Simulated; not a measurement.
# C₂H₁₀OSi₂: single points with varied inputs

Aim: run C₂H₁₀OSi₂ under a spread of inputs, and see what each costs and gives.

Program: an electronic-structure code, Gaussian basis. Level of theory: the settings change from run to run. These are calculated values, not measurements.

2 further runs of the same task are left out: 2 for a known fault of the program.

## Step 1: The molecule

An earlier PBE0-D4 in a triple-zeta def2 set relaxation fixed the geometry.

SMILES `C[SiH2]O[SiH2]C`, 15 atoms, charge 0, spin multiplicity 1.

Atoms are counted from 1 here; the program's logs count them from 0.

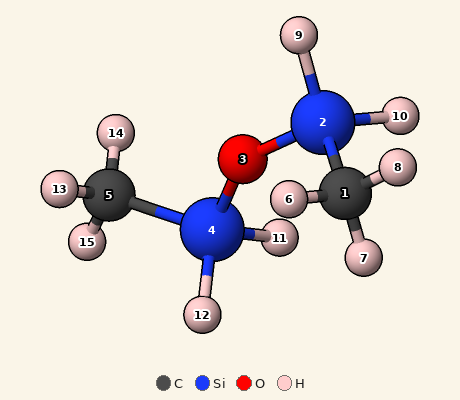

The structure; carbon dark grey, silicon blue, oxygen red, hydrogen pink; atoms are numbered from 1 in the order of the file.

As a file:

| atom | x (Å) | y (Å) | z (Å) |
| --- | --- | --- | --- |
| C1 | -2.72148 | 0.23683 | -0.21887 |
| Si2 | -1.28437 | -0.69461 | -0.94551 |
| O3 | 0.08673 | -0.41633 | -0.09507 |
| Si4 | 1.30924 | 0.63293 | 0.19458 |
| C5 | 2.70809 | -0.26706 | 1.01998 |
| H6 | -2.88735 | -0.05034 | 0.82217 |
| H7 | -2.54977 | 1.31550 | -0.25314 |
| H8 | -3.63520 | 0.02217 | -0.78030 |
| H9 | -1.54188 | -2.15792 | -0.90497 |
| H10 | -1.07664 | -0.28291 | -2.36262 |
| H11 | 1.75783 | 1.23469 | -1.09294 |
| H12 | 0.81261 | 1.73196 | 1.06972 |
| H13 | 2.38088 | -0.71105 | 1.96300 |
| H14 | 3.08915 | -1.06549 | 0.37912 |
| H15 | 3.53045 | 0.42094 | 1.23426 |

## Step 2: BLYP/def2-TZVPD

Set apart from the defaults: atoms shaken by 0.03 Å.

File in.yaml:

```yaml
crystal:
  periodic: [false, false, false]
  atoms:
    - {symbol: C, position_ang: [-2.746838, 0.203480, -0.247856]}
    - {symbol: Si, position_ang: [-1.304288, -0.708232, -0.950779]}
    - {symbol: O, position_ang: [0.105197, -0.454564, -0.034815]}
    - {symbol: Si, position_ang: [1.300256, 0.579784, 0.177182]}
    - {symbol: C, position_ang: [2.655224, -0.246154, 1.045618]}
    - {symbol: H, position_ang: [-2.909243, -0.094822, 0.821099]}
    - {symbol: H, position_ang: [-2.544811, 1.270587, -0.233079]}
    - {symbol: H, position_ang: [-3.654487, -0.005535, -0.756189]}
    - {symbol: H, position_ang: [-1.551443, -2.129582, -0.891882]}
    - {symbol: H, position_ang: [-1.083769, -0.278985, -2.423137]}
    - {symbol: H, position_ang: [1.713461, 1.238915, -1.089301]}
    - {symbol: H, position_ang: [0.733643, 1.770959, 1.074804]}
    - {symbol: H, position_ang: [2.401923, -0.687329, 1.993656]}
    - {symbol: H, position_ang: [3.067946, -1.062307, 0.365346]}
    - {symbol: H, position_ang: [3.511513, 0.424480, 1.267997]}
basis:
  gaussian: {orbitals: def2-TZVPD}
hamiltonian: {xc: {name: BLYP}}
output: {forces: true}
```

Started as:

```sh
$ dft run in.yaml --threads 2 --pin off --events-out ev --progress --plain --max-ram 32768MiB --backend cuda --devices 0, --max-vram 18GiB
```

What it wrote, cut to the lines that bear on the results:

```text
Functional definition: BLYP
  name "BLYP"
  cite "Becke, Phys. Rev. A 38, 3098 (1988) doi:10.1103/PhysRevA.38.3098"
  cite "Lee, Yang & Parr, Phys. Rev. B 37, 785 (1988) doi:10.1103/PhysRevB.37.785"
[...]
1592 factors; their error is unknown
[...]
mean field -20042.17760569 eV, -736.5364419331 hartree, gradient 4.5e-5 eV, S^2 0.000000; 0 other end points of the search recorded, 0 dependent functions left out
[...]
reference -20042.17811155 eV, -736.5364605232 hartree; 29, 29 occupied and 261, 261 virtual orbitals, 1592 factors
Total energy: -20042.17811155 eV, -736.5364605232 hartree
Atom 0 at    -2.746838     0.203480    -0.247856 Å, force     0.662107     0.029308     1.737797 eV/Å
Atom 1 at    -1.304288    -0.708232    -0.950779 Å, force     1.106220     0.580117    -0.503469 eV/Å
Atom 2 at     0.105197    -0.454564    -0.034815 Å, force    -2.278680    -1.414014    -1.105217 eV/Å
Atom 3 at     1.300256     0.579784     0.177182 Å, force    -0.164351     3.073466     1.067938 eV/Å
Atom 4 at     2.655224    -0.246154     1.045618 Å, force     2.141805    -0.837338    -0.691467 eV/Å
Atom 5 at    -2.909243    -0.094822     0.821099 Å, force     0.144729     0.110552    -0.558477 eV/Å
Atom 6 at    -2.544811     1.270587    -0.233079 Å, force    -0.123803     0.435553    -0.114300 eV/Å
Atom 7 at    -3.654487    -0.005535    -0.756189 Å, force    -1.030975    -0.130167    -0.769203 eV/Å
Atom 8 at    -1.551443    -2.129582    -0.891882 Å, force    -0.086875    -0.837393    -0.052486 eV/Å
Atom 9 at    -1.083769    -0.278985    -2.423137 Å, force     0.003683    -0.218878     0.812756 eV/Å
Atom 10 at     1.713461     1.238915    -1.089301 Å, force     0.144778    -0.135356    -0.186949 eV/Å
Atom 11 at     0.733643     1.770959     1.074804 Å, force     0.501016    -0.863609    -0.661817 eV/Å
Atom 12 at     2.401923    -0.687329     1.993656 Å, force    -0.432507    -0.392598     0.511001 eV/Å
Atom 13 at     3.067946    -1.062307     0.365346 Å, force    -0.328320     0.637405     0.750238 eV/Å
Atom 14 at     3.511513     0.424480     1.267997 Å, force    -0.258827    -0.037047    -0.236345 eV/Å
Dipole moment:    -0.079068    -0.073533     0.025101 e Å
```

Run time: 15 s. Hardware: 1 × H100 (card shared with other runs) with 2 threads of AMD EPYC 7R13, shared host; peak host memory 0.82 GiB.

Largest force 3.258 eV/Å, dipole 0.53 D.

## Step 3: r2SCANh/def2-SVP

This run has charge +1, multiplicity 2.

File in.yaml:

```yaml
crystal:
  periodic: [false, false, false]
  atoms:
    - {symbol: C, position_ang: [-2.721477, 0.236826, -0.218873]}
    - {symbol: Si, position_ang: [-1.284367, -0.694605, -0.945511]}
    - {symbol: O, position_ang: [0.086734, -0.416326, -0.095071]}
    - {symbol: Si, position_ang: [1.309239, 0.632931, 0.194579]}
    - {symbol: C, position_ang: [2.708085, -0.267061, 1.019978]}
    - {symbol: H, position_ang: [-2.887355, -0.050337, 0.822167]}
    - {symbol: H, position_ang: [-2.549771, 1.315499, -0.253140]}
    - {symbol: H, position_ang: [-3.635200, 0.022165, -0.780303]}
    - {symbol: H, position_ang: [-1.541878, -2.157924, -0.904973]}
    - {symbol: H, position_ang: [-1.076638, -0.282911, -2.362617]}
    - {symbol: H, position_ang: [1.757827, 1.234686, -1.092938]}
    - {symbol: H, position_ang: [0.812613, 1.731956, 1.069717]}
    - {symbol: H, position_ang: [2.380880, -0.711052, 1.963004]}
    - {symbol: H, position_ang: [3.089153, -1.065489, 0.379119]}
    - {symbol: H, position_ang: [3.530455, 0.420939, 1.234262]}
basis:
  gaussian: {orbitals: def2-SVP}
total_charge: 1
magnetization: {spin_polarized: true, initial_magnetization: 1}
hamiltonian: {xc: {name: r2SCANh}}
output: {forces: true}
```

Started as:

```sh
$ dft run in.yaml --threads 2 --pin off --events-out ev --progress --plain --max-ram 32768MiB --backend cpu
```

What it wrote, cut to the lines that bear on the results:

```text
Functional definition: r2SCANh
  name "r2SCANh"
  cite "Bursch, Neugebauer, Ehlert & Grimme, J. Chem. Phys. 156, 134105 (2022) doi:10.1063/5.0086040"
  cite "Furness, Kaplan, Ning, Perdew & Sun, J. Phys. Chem. Lett. 11, 8208 (2020) doi:10.1021/acs.jpclett.0c02405"
  cite "Furness, Kaplan, Ning, Perdew & Sun, J. Phys. Chem. Lett. 11, 9248 (2020) doi:10.1021/acs.jpclett.0c03077"
  parent r2scan
[...]
1268 factors; integrals over basis functions are off by at most 1.3e-3 eV
[...]
mean field -20019.82172610 eV, -735.7148785116 hartree, gradient 5.4e-6 eV, S^2 0.757864; 7 other end points of the search recorded, 0 dependent functions left out
[...]
reference -20019.82173866 eV, -735.7148789734 hartree; 29, 28 occupied and 99, 100 virtual orbitals, 1268 factors
Total energy: -20019.82173866 eV, -735.7148789734 hartree
[...]
Atom 5 at    -2.887355    -0.050337     0.822167 Å, force     0.116364    -0.229298     0.221325 eV/Å
Atom 6 at    -2.549771     1.315499    -0.253140 Å, force     0.362299     0.220089    -0.180910 eV/Å
Atom 7 at    -3.635200     0.022165    -0.780303 Å, force     0.032358    -0.361224    -0.421353 eV/Å
Atom 8 at    -1.541878    -2.157924    -0.904973 Å, force    -0.113039    -0.096483     0.338586 eV/Å
Atom 9 at    -1.076638    -0.282911    -2.362617 Å, force     0.014396     0.198253     0.163991 eV/Å
Atom 10 at     1.757827     1.234686    -1.092938 Å, force    -0.255270     0.045475     0.059818 eV/Å
Atom 11 at     0.812613     1.731956     1.069717 Å, force    -0.359474     0.112312     0.464364 eV/Å
Atom 12 at     2.380880    -0.711052     1.963004 Å, force    -0.073182    -0.080802     0.213614 eV/Å
Atom 13 at     3.089153    -1.065489     0.379119 Å, force    -0.122995    -0.139661    -0.408094 eV/Å
Atom 14 at     3.530455     0.420939     1.234262 Å, force     0.042118     0.345126    -0.026223 eV/Å
Dipole moment:    -0.191253     0.161417     0.145946 e Å
```

Wall time 27 s (2 threads of AMD EPYC 7R13, shared host).

Largest force 2.303 eV/Å, ⟨S²⟩ 0.758.

## Step 4: LC-wPBE/STO-3G

Set apart from the defaults: coordinates scaled by 0.96.

File in.yaml:

```yaml
crystal:
  periodic: [false, false, false]
  atoms:
    - {symbol: C, position_ang: [-2.612618, 0.227353, -0.210118]}
    - {symbol: Si, position_ang: [-1.232992, -0.666820, -0.907691]}
    - {symbol: O, position_ang: [0.083265, -0.399673, -0.091268]}
    - {symbol: Si, position_ang: [1.256870, 0.607614, 0.186796]}
    - {symbol: C, position_ang: [2.599762, -0.256378, 0.979179]}
    - {symbol: H, position_ang: [-2.771860, -0.048324, 0.789280]}
    - {symbol: H, position_ang: [-2.447780, 1.262879, -0.243014]}
    - {symbol: H, position_ang: [-3.489792, 0.021278, -0.749090]}
    - {symbol: H, position_ang: [-1.480203, -2.071607, -0.868774]}
    - {symbol: H, position_ang: [-1.033572, -0.271595, -2.268113]}
    - {symbol: H, position_ang: [1.687514, 1.185299, -1.049221]}
    - {symbol: H, position_ang: [0.780109, 1.662678, 1.026929]}
    - {symbol: H, position_ang: [2.285644, -0.682610, 1.884484]}
    - {symbol: H, position_ang: [2.965587, -1.022869, 0.363955]}
    - {symbol: H, position_ang: [3.389237, 0.404101, 1.184892]}
basis:
  gaussian: {orbitals: STO-3G}
hamiltonian: {xc: {name: LC-wPBE}}
output: {forces: true}
```

The command is unchanged.

What it wrote, cut to the lines that bear on the results:

```text
Functional definition: LC-wPBE
  name "LC-wPBE"
  cite "Vydrov & Scuseria, J. Chem. Phys. 125, 234109 (2006) doi:10.1063/1.2409292"
  cite "Heyd & Scuseria, J. Chem. Phys. 120, 7274 (2004) doi:10.1063/1.1668634"
  cite "Ernzerhof & Perdew, J. Chem. Phys. 109, 3313 (1998) doi:10.1063/1.476928"
  cite "Perdew, Burke & Ernzerhof, Phys. Rev. Lett. 77, 3865 (1996) doi:10.1103/PhysRevLett.77.3865"
  parent pbe
[...]
544 factors; integrals over basis functions are off by at most 3.4e-5 eV
264 factors; integrals over basis functions are off by at most 2.2e-6 eV
[...]
mean field -19795.53279356 eV, -727.4724122692 hartree, gradient 3.4e-5 eV, S^2 0.000000; 0 other end points of the search recorded, 0 dependent functions left out
[...]
reference -19795.53279356 eV, -727.4724122694 hartree; 29, 29 occupied and 14, 14 virtual orbitals, 544 factors
[...]
Atom 5 at    -2.771860    -0.048324     0.789280 Å, force    -0.373050    -0.448165     1.853618 eV/Å
Atom 6 at    -2.447780     1.262879    -0.243014 Å, force     0.206352     1.928782    -0.011872 eV/Å
Atom 7 at    -3.489792     0.021278    -0.749090 Å, force    -1.654429    -0.304222    -0.902312 eV/Å
Atom 8 at    -1.480203    -2.071607    -0.868774 Å, force    -0.231545    -0.443036    -0.059552 eV/Å
Atom 9 at    -1.033572    -0.271595    -2.268113 Å, force    -0.130864     0.095364    -0.491070 eV/Å
Atom 10 at     1.687514     1.185299    -1.049221 Å, force     0.294139     0.285297    -0.313335 eV/Å
Atom 11 at     0.780109     1.662678     1.026929 Å, force     0.030497     0.416793     0.279930 eV/Å
Atom 12 at     2.285644    -0.682610     1.884484 Å, force    -0.484866    -0.834142     1.693516 eV/Å
Atom 13 at     2.965587    -1.022869     0.363955 Å, force     0.754353    -1.452989    -1.061510 eV/Å
Atom 14 at     3.389237     0.404101     1.184892 Å, force     1.507167     1.120227     0.421619 eV/Å
Dipole moment:    -0.013443     0.065584    -0.010343 e Å
```

Run time: 1.7 s. Hardware: 2 threads of AMD EPYC 7R13, shared host.

Largest force 2.296 eV/Å, dipole 0.33 D.

## Step 5: BLYP/aug-pcseg-2

Options: coordinates scaled by 0.92.

File in.yaml:

```yaml
crystal:
  periodic: [false, false, false]
  atoms:
    - {symbol: C, position_ang: [-2.503759, 0.217880, -0.201363]}
    - {symbol: Si, position_ang: [-1.181618, -0.639036, -0.869870]}
    - {symbol: O, position_ang: [0.079796, -0.383020, -0.087466]}
    - {symbol: Si, position_ang: [1.204500, 0.582297, 0.179013]}
    - {symbol: C, position_ang: [2.491438, -0.245696, 0.938380]}
    - {symbol: H, position_ang: [-2.656366, -0.046310, 0.756393]}
    - {symbol: H, position_ang: [-2.345789, 1.210259, -0.232888]}
    - {symbol: H, position_ang: [-3.344384, 0.020392, -0.717878]}
    - {symbol: H, position_ang: [-1.418528, -1.985290, -0.832575]}
    - {symbol: H, position_ang: [-0.990507, -0.260278, -2.173608]}
    - {symbol: H, position_ang: [1.617201, 1.135911, -1.005503]}
    - {symbol: H, position_ang: [0.747604, 1.593399, 0.984140]}
    - {symbol: H, position_ang: [2.190409, -0.654168, 1.805964]}
    - {symbol: H, position_ang: [2.842021, -0.980250, 0.348790]}
    - {symbol: H, position_ang: [3.248018, 0.387264, 1.135521]}
basis:
  gaussian: {orbitals: aug-pcseg-2}
hamiltonian: {xc: {name: BLYP}}
output: {forces: true}
```

Started as:

```sh
$ dft run in.yaml --threads 2 --pin off --events-out ev --progress --plain --max-ram 32768MiB --backend cuda --devices 0, --max-vram 18GiB
```

What it wrote, cut to the lines that bear on the results:

```text
Functional definition: BLYP
  name "BLYP"
  cite "Becke, Phys. Rev. A 38, 3098 (1988) doi:10.1103/PhysRevA.38.3098"
  cite "Lee, Yang & Parr, Phys. Rev. B 37, 785 (1988) doi:10.1103/PhysRevB.37.785"
[...]
1885 factors; their error is unknown
[...]
mean field -20039.87243498 eV, -736.4517284721 hartree, gradient 2.6e-5 eV, S^2 0.000000; 0 other end points of the search recorded, 0 dependent functions left out
[...]
reference -20039.87297055 eV, -736.4517481539 hartree; 29, 29 occupied and 439, 439 virtual orbitals, 1885 factors
Total energy: -20039.87297055 eV, -736.4517481539 hartree
Atom 0 at    -2.503759     0.217880    -0.201363 Å, force    -0.246992     0.088021     0.006322 eV/Å
Atom 1 at    -1.181618    -0.639036    -0.869870 Å, force    -2.441418    -1.619081    -2.515543 eV/Å
Atom 2 at     0.079796    -0.383020    -0.087466 Å, force     0.556046    -2.903386     2.040814 eV/Å
[...]
Atom 5 at    -2.656366    -0.046310     0.756393 Å, force    -0.656483    -0.967097     3.667946 eV/Å
Atom 6 at    -2.345789     1.210259    -0.232888 Å, force     0.512992     3.808368    -0.090180 eV/Å
Atom 7 at    -3.344384     0.020392    -0.717878 Å, force    -3.259440    -0.679310    -1.897827 eV/Å
Atom 8 at    -1.418528    -1.985290    -0.832575 Å, force    -0.585913    -2.870582    -0.045207 eV/Å
Atom 9 at    -0.990507    -0.260278    -2.173608 Å, force     0.372379     0.730201    -2.754103 eV/Å
Atom 10 at     1.617201     1.135911    -1.005503 Å, force     0.861585     1.230972    -2.449055 eV/Å
Atom 11 at     0.747604     1.593399     0.984140 Å, force    -0.910053     2.188156     1.643485 eV/Å
Atom 12 at     2.190409    -0.654168     1.805964 Å, force    -1.078996    -1.583838     3.338253 eV/Å
Atom 13 at     2.842021    -0.980250     0.348790 Å, force     1.402714    -2.826467    -2.206235 eV/Å
Atom 14 at     3.248018     0.387264     1.135521 Å, force     2.968133     2.309331     0.810411 eV/Å
Dipole moment:    -0.007891     0.011955     0.138663 e Å
```

It took 19 s on 1 × H100 (card shared with other runs) with 2 threads of AMD EPYC 7R13, shared host; peak host memory 1 GiB.

Largest force 3.861 eV/Å, dipole 0.67 D.

## Step 6: B97M-V/def2-mTZVP

This run has the search for lower states set to light.

File in.yaml:

```yaml
crystal:
  periodic: [false, false, false]
  atoms:
    - {symbol: C, position_ang: [-2.721477, 0.236826, -0.218873]}
    - {symbol: Si, position_ang: [-1.284367, -0.694605, -0.945511]}
    - {symbol: O, position_ang: [0.086734, -0.416326, -0.095071]}
    - {symbol: Si, position_ang: [1.309239, 0.632931, 0.194579]}
    - {symbol: C, position_ang: [2.708085, -0.267061, 1.019978]}
    - {symbol: H, position_ang: [-2.887355, -0.050337, 0.822167]}
    - {symbol: H, position_ang: [-2.549771, 1.315499, -0.253140]}
    - {symbol: H, position_ang: [-3.635200, 0.022165, -0.780303]}
    - {symbol: H, position_ang: [-1.541878, -2.157924, -0.904973]}
    - {symbol: H, position_ang: [-1.076638, -0.282911, -2.362617]}
    - {symbol: H, position_ang: [1.757827, 1.234686, -1.092938]}
    - {symbol: H, position_ang: [0.812613, 1.731956, 1.069717]}
    - {symbol: H, position_ang: [2.380880, -0.711052, 1.963004]}
    - {symbol: H, position_ang: [3.089153, -1.065489, 0.379119]}
    - {symbol: H, position_ang: [3.530455, 0.420939, 1.234262]}
basis:
  gaussian: {orbitals: def2-mTZVP}
hamiltonian: {xc: {name: B97M-V}}
scf: {lower_state_search: light}
```

Started as:

```sh
$ dft run in.yaml --threads 2 --pin off --events-out ev --progress --plain --max-ram 32768MiB --backend cpu
```

What it wrote, cut to the lines that bear on the results:

```text
Functional definition: B97M-V
  name "B97M-V"
  cite "Mardirossian & Head-Gordon, J. Chem. Phys. 142, 074111 (2015) doi:10.1063/1.4907719"
  cite "Becke, J. Chem. Phys. 107, 8554 (1997) doi:10.1063/1.475007"
  cite "Vydrov & Van Voorhis, J. Chem. Phys. 133, 244103 (2010) doi:10.1063/1.3521275"
  # Of w^i u^j: cxij and so on, Table III.
[...]
  gx(w, u) = cx00 + cx01*u + cx02*u^2 + (cx10 + cx11*u)*w
  gss(w, u) = css00 + css02*u^2 + css10*w + (css32*w^3 + css42*w^4)*u^2
  gos(w, u) = cos00 + cos01*u + cos03*u^3 + cos10*w + cos32*w^3*u^2
[...]
      + integral(e_c_pw_mod_opposite_spin*gos(b97_w_opposite, b97_u_opposite)) + vv10(b, c)
1388 factors; their error is unknown
[...]
mean field -20039.16839916 eV, -736.4258556331 hartree, gradient 2.3e-5 eV, S^2 0.000000; 0 other end points of the search recorded, 0 dependent functions left out
reference -20039.16847835 eV, -736.4258585432 hartree; 29, 29 occupied and 107, 107 virtual orbitals, 1388 factors
Total energy: -20039.16847835 eV, -736.4258585432 hartree
```

Wall time 8.5 s (2 threads of AMD EPYC 7R13, shared host).

## Step 7: wB97M-V/x2c-TZVPPall

Options: multiplicity 3, high accuracy.

in.yaml, as its differences from that of step 6:

```diff
@@ -19,4 +19,6 @@
 basis:
-  gaussian: {orbitals: def2-mTZVP}
-hamiltonian: {xc: {name: B97M-V}}
-scf: {lower_state_search: light}
+  gaussian: {orbitals: x2c-TZVPPall}
+magnetization: {spin_polarized: true, initial_magnetization: 2}
+hamiltonian: {xc: {name: wB97M-V}}
+accuracy: high
+output: {forces: true}
```

Started as:

```sh
$ dft run in.yaml --threads 2 --pin off --events-out ev --progress --plain --max-ram 32768MiB --backend cuda --devices 0, --max-vram 18GiB
```

What it wrote:

```text
Functional definition: wB97M-V
  name "wB97M-V"
  cite "Mardirossian & Head-Gordon, J. Chem. Phys. 144, 214110 (2016) doi:10.1063/1.4952647"
  cite "Becke, J. Chem. Phys. 107, 8554 (1997) doi:10.1063/1.475007"
  cite "Vydrov & Van Voorhis, J. Chem. Phys. 133, 244103 (2010) doi:10.1063/1.3521275"
  # Of w^i u^j: cxij and so on, Table III.
  parameter omega = 0.3/bohr
  parameter cx = 0.15
  parameter cx01 = 1.007
  parameter cx10 = 0.259
  parameter css00 = 0.443
  parameter css04 = -1.437
  parameter css10 = -4.535
  parameter css20 = -3.390
  parameter css43 = 4.278
  parameter cos00 = 1.000
  parameter cos10 = 1.358
  parameter cos20 = 2.924
  parameter cos21 = -8.812
  parameter cos60 = -1.390
  parameter cos61 = 9.142
  parameter b = 6.0
  parameter c = 0.01
  gx(w, u) = 1 - cx + cx01*u + cx10*w
  gss(w, u) = css00 + css04*u^4 + css10*w + css20*w^2 + css43*w^4*u^3
  gos(w, u) = cos00 + cos10*w + (cos20 + cos21*u)*w^2 + (cos60 + cos61*u)*w^6
  exchange = spin_sum(e_x_unif_sr(omega)*gx(b97_w, b97_u_x)) + cx*exact_x_sr(omega) + exact_x_lr(omega)
  correlation = spin_sum(e_c_pw_mod_same_spin*gss(b97_w, b97_u_same))
      + integral(e_c_pw_mod_opposite_spin*gos(b97_w_opposite, b97_u_opposite)) + vv10(b, c)
5685 factors; integrals over basis functions are off by at most 5.8e-8 eV
662 factors; integrals over basis functions are off by at most 2.2e-9 eV
mean field evaluation 1: about -20058.8428 eV, gradient 4.8e1 eV
mean field evaluation 2: about -20055.6839 eV, gradient 5.8e1 eV
mean field evaluation 4: about -20068.3854 eV, gradient 3.3e0 eV
mean field evaluation 8: about -20068.6160 eV, gradient 6.6e-1 eV
mean field evaluation 16: about -20068.6484 eV, gradient 1.2e-1 eV
mean field evaluation 32: about -20068.6605 eV, gradient 3.2e-8 eV
mean field -20068.66046690 eV, -737.5096691318 hartree, gradient 3.2e-8 eV, S^2 2.008751; 6 other end points of the search recorded, 0 dependent functions left out
the calculation of the forces begins
reference -20068.66047332 eV, -737.5096693680 hartree; 30, 28 occupied and 287, 289 virtual orbitals, 5685 factors
Total energy: -20068.66047332 eV, -737.5096693680 hartree
Relativity: scalar
Atom 0 at    -2.721477     0.236826    -0.218873 Å, force    -0.453804     0.405916     0.346259 eV/Å
Atom 1 at    -1.284367    -0.694605    -0.945511 Å, force    -1.400894    -0.521390    -1.574729 eV/Å
Atom 2 at     0.086734    -0.416326    -0.095071 Å, force     0.212714    -1.202065     1.013878 eV/Å
Atom 3 at     1.309239     0.632931     0.194579 Å, force     1.888796     0.772354    -0.331803 eV/Å
Atom 4 at     2.708085    -0.267061     1.019978 Å, force     0.073484    -0.083279     0.397840 eV/Å
Atom 5 at    -2.887355    -0.050337     0.822167 Å, force     0.075983     0.035098    -0.115030 eV/Å
Atom 6 at    -2.549771     1.315499    -0.253140 Å, force     0.079395    -0.183974     0.011676 eV/Å
Atom 7 at    -3.635200     0.022165    -0.780303 Å, force     0.082176    -0.109065    -0.030923 eV/Å
Atom 8 at    -1.541878    -2.157924    -0.904973 Å, force     0.087343     0.240085     0.062644 eV/Å
Atom 9 at    -1.076638    -0.282911    -2.362617 Å, force    -0.040876    -0.052284     0.211576 eV/Å
Atom 10 at     1.757827     1.234686    -1.092938 Å, force    -0.206571     0.434066    -0.071623 eV/Å
Atom 11 at     0.812613     1.731956     1.069717 Å, force    -0.298766     0.542594     0.112607 eV/Å
Atom 12 at     2.380880    -0.711052     1.963004 Å, force     0.128328    -0.104646    -0.050890 eV/Å
Atom 13 at     3.089153    -1.065489     0.379119 Å, force    -0.085840    -0.016558     0.041844 eV/Å
Atom 14 at     3.530455     0.420939     1.234262 Å, force    -0.141468    -0.156852    -0.023326 eV/Å
Dipole moment:    -0.161362    -0.035870     0.142083 e Å
```

Wall time 42 s (1 × H100 (card shared with other runs) with 2 threads of AMD EPYC 7R13, shared host); peak host memory 2.1 GiB.

Largest force 2.171 eV/Å, dipole 1.05 D, ⟨S²⟩ 2.009.

(Part 1 of 2 ends here.)
